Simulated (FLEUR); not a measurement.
**Energy of C along an even scaling of the cell**

System: C (P6₃/mmc, 4 atoms in the cell).
Method: Kohn-Sham DFT of a periodic cell, PBEsol, all-electron, no spin polarisation (FLEUR MaX-R8.1 (later development tree)).

The 5 runs differ only in the geometry, by an even scaling of the cell at fixed fractional positions. The structure derives from an entry of the Crystallography Open Database.

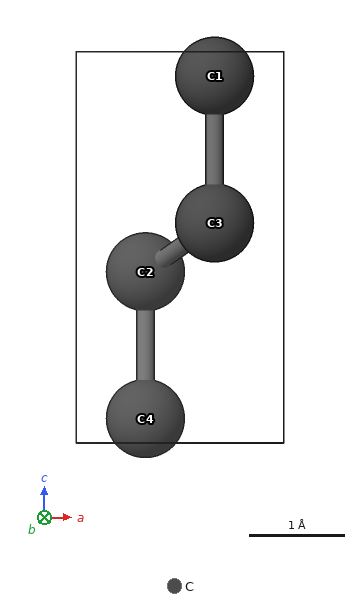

Figure 1. The structure of run 3 (ball-and-stick view of the cell of the calculation, along the b axis; atoms are numbered from 1 in the order of the input).

## Input of run 3
```
<?xml version="1.0" encoding="UTF-8" standalone="no"?>
<fleurInput fleurInputVersion="0.39">
   <comment>
      C                                                                                                   
   </comment>
   <calculationSetup>
      <cutoffs Kmax="5.5" Gmax="17.0" GmaxXC="17.0" numbands="0"/>
      <scfLoop itmax="60" minDistance="0.00001" maxIterBroyd="15" imix="Anderson" alpha="0.05" precondParam="0.0" spinf="2.0" sdNocoIR="T"/>
      <coreElectrons ctail="T" frcor="F" kcrel="0" coretail_lmax="0"/>
      <xcFunctional name="PBEs" relativisticCorrections="F"/>
      <magnetism jspins="1"/>
      <soc l_soc="F" theta="0.0" phi="0.0" spav="F"/>
      <expertModes spex="0" secvar="F"/>
      <geometryOptimization l_f="F" forcealpha="1.0" forcemix="BFGS" epsdisp="0.00001" epsforce="0.00001"/>
      <ldaU l_linMix="F" mixParam="0.05" spinf="1.0"/>
   </calculationSetup>
   <cell>
      <bzIntegration valenceElectrons="16.0" mode="hist" fermiSmearingEnergy="0.00183747">
         <kPointListSelection listName="default-1"/>
         <!-- k-points included here -->
         <xi:include xmlns:xi="http://www.w3.org/2001/XInclude" href="kpts.xml"> </xi:include>
      </bzIntegration>
      <!-- symmetry operations included here -->
      <xi:include xmlns:xi="http://www.w3.org/2001/XInclude" href="sym.xml"> </xi:include>
      <bulkLattice scale="1.0000000000">
         <bravaisMatrix>
            <row-1>    4.7660782588536597     0.0000000000000000     0.0000000000000000</row-1>
            <row-2>   -2.3830391294268298     4.1275448486208255     0.0000000000000000</row-2>
            <row-3>    0.0000000000000000     0.0000000000000000     7.7830260167775593</row-3>
         </bravaisMatrix>
      </bulkLattice>
   </cell>
   <atomSpecies>
      <species name="Carbon (C)" element="C" atomicNumber="6">
         <mtSphere radius="1.31" gridPoints="447" logIncrement="0.023"/>
         <atomicCutoffs lmax="8" lnonsphr="6"/>
         <electronConfig flipSpins="F">
            <coreConfig>(1s1/2)</coreConfig>
            <valenceConfig>(2s1/2) (2p1/2) (2p3/2)</valenceConfig>
            <stateOccupation state="(2p1/2)" spinUp="0.333333" spinDown="0.333333"/>
            <stateOccupation state="(2p3/2)" spinUp="0.666667" spinDown="0.666667"/>
         </electronConfig>
         <energyParameters s="2" p="2" d="3" f="4"/>
         <lo type="SCLO" l="0" n="2" eDeriv="2"/>
         <lo type="SCLO" l="1" n="2" eDeriv="2"/>
         <lo type="SCLO" l="2" n="3" eDeriv="2"/>
      </species>
   </atomSpecies>
   <atomGroups>
      <atomGroup species="Carbon (C)">
         <relPos label="                   1">-1.000/3.000 1.000/3.000 -1.000/16.000</relPos>
         <relPos label="                   2">1.000/3.000 -1.000/3.000 7.000/16.000</relPos>
         <relPos label="                   3">-1.000/3.000 1.000/3.000 -7.000/16.000</relPos>
         <relPos label="                   4">1.000/3.000 -1.000/3.000 1.000/16.000</relPos>
         <force calculate="T" relaxXYZ="TTT"/>
      </atomGroup>
   </atomGroups>
   <output dos="F" band="F" slice="F">
      <checks vchk="F" cdinf="F"/>
      <bandDOS minEnergy="-.5*Htr" maxEnergy="0.5*Htr" sigma="0.015" storeEVData="T"/>
      <vacuumDOS vacdos="F" integ="F" star="F" nstars="0" locx1="0.0" locy1="0.0" locx2="0.0" locy2="0.0" nstm="0" tworkf="0.0"/>
      <unfoldingBand unfoldBand="F" supercellX="1" supercellY="1" supercellZ="1"/>
      <plotting iplot="0" polar="F">
         <plot TwoD="T" vec1="  1.0  0.0  0.0" vec2="  0.0  1.0  0.0" vec3="  0.0  0.0  1.0" zero="  0.0  0.0  0.0" file="plot"/>
      </plotting>
      <chargeDensitySlicing numkpt="0" minEigenval="0.0" maxEigenval="0.0" nnne="0" pallst="F"/>
      <specialOutput eonly="F"/>
      <moessbauerParams electricFieldGradient="T" isomerShift="T" coreHyperfine="T" valenceHyperfine="T"/>
      <magneticCircularDichroism mcd="F" energyLo="-10.0" energyUp="0.0"/>
   </output>
  <!-- We include the file relax.xml here to enable relaxations (see documentation) -->
  <xi:include xmlns:xi="http://www.w3.org/2001/XInclude" href="relax.xml"> <xi:fallback/> </xi:include>
</fleurInput>
```

Command:
```bash
inpgen -f crystal.txt -profile fastHighL; fleur_MPI
```

Run 2 has the same physical settings and fractional positions; its lattice vectors (Å) are:
```
   2.488013    0.000000    0.000000
  -1.244007    2.154683    0.000000
   0.000000    0.000000    4.062936
```

## Results, with one run withheld

```tsv
run	volume per atom (Å³)	free energy per atom, from the lowest run given (meV)	gap on the mesh (eV)
1	5.332	23.91	2.93
2	5.445	?	?
3	5.672	0.00	3.14
4	5.899	16.27	3.27
5	6.012	32.38	3.32
```

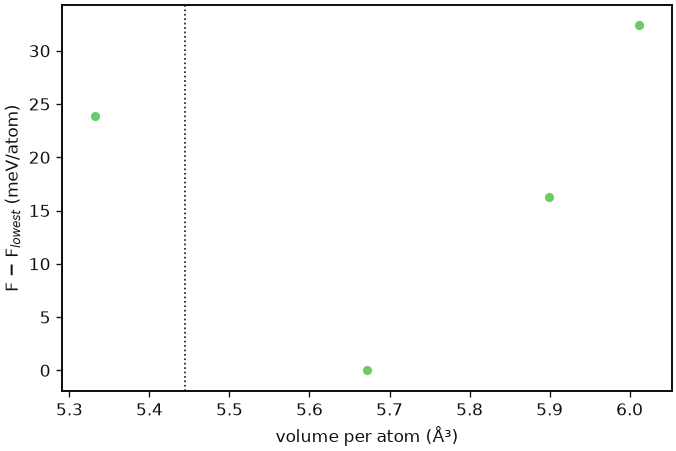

Figure 2. Free energy per atom of the runs given; the dotted line marks run 2.

What should run 2 give?

A quadratic polynomial in V^(−2/3) (the Birch–Murnaghan form), fitted to the 4 runs given, misses them by at most 0.06 meV per atom. With x = V^(−2/3) − 0.31270 Å⁻², it reads F = 1.4621 − 1176.4 x + 1.792e+05 x² (meV per atom). At run 2 it gives 8.61 meV per atom, and the run itself gives 8.66. The fit has its minimum at 5.630 Å³ per atom, where V d²F/dV² gives 453 GPa. Cell shape and fractional positions are held, so this is the stiffness under even scaling; the relaxed bulk modulus wasn't computed. The gap on the mesh goes, without turning, from 2.93 eV in run 1 to 3.32 eV in run 5; run 2 has 3.00 eV. These are gaps of this functional on this mesh, which can miss the band edges; they aren't the measured gap.

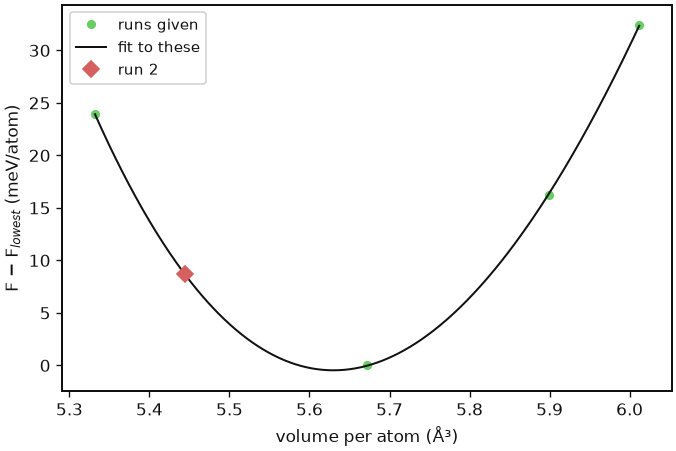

Figure 3. The fit and the withheld run.

## Output (run 2)
```
Welcome to FLEUR        (www.flapw.de)
      MaX-Release 8.1          (www.max-centre.eu)

 ========== k-point set info ==========
 Selected k-point list: default-1
 k-point list type: mesh
 12 x 12 x 7
 Number of k points: 76

 ------------Calculation Setup---------------------------
 Number of MPI-tasks      :            1
 Number of PE/node        :            1
 Number of OMP-threads    :            1
 Most efficient MPI parallelization for:
           1           2           4          19          38          76
 Additional eigenvalue parallelization possible
 Number of basis functions:          488
 Approximate size of matrices (H+S) per k-point:         0.004 GB
 --------------------------------------------------------

 Iteration:     1   Distance:      27.11985256 me/bohr^3

 Iteration:     2   Distance:      25.52947471 me/bohr^3

 Iteration:     3   Distance:       3.96216859 me/bohr^3

 Iteration:     4   Distance:       1.23192351 me/bohr^3

 Iteration:     5   Distance:       0.26830038 me/bohr^3

 Iteration:     6   Distance:       0.04736712 me/bohr^3

 Iteration:     7   Distance:       0.01492242 me/bohr^3

 Iteration:     8   Distance:       0.00045686 me/bohr^3

 Iteration:     9   Distance:       0.00050992 me/bohr^3

 Iteration:    10   Distance:       0.00010493 me/bohr^3

 Iteration:    11   Distance:       0.00002340 me/bohr^3

 Iteration:    12   Distance:       0.00000643 me/bohr^3

 ********************************************************************
 Run finished successfully
 Stop message:
   all done
 ********************************************************************
```

Time and hardware: 5 timed runs behind this (PBEsol equation of state; inputs of 4 atoms) took 41 to 57 s of wall time each (median 45 s), on one thread of AMD EPYC 7R43 (Zen 3). The hosts were shared with other jobs, which can slow a run.
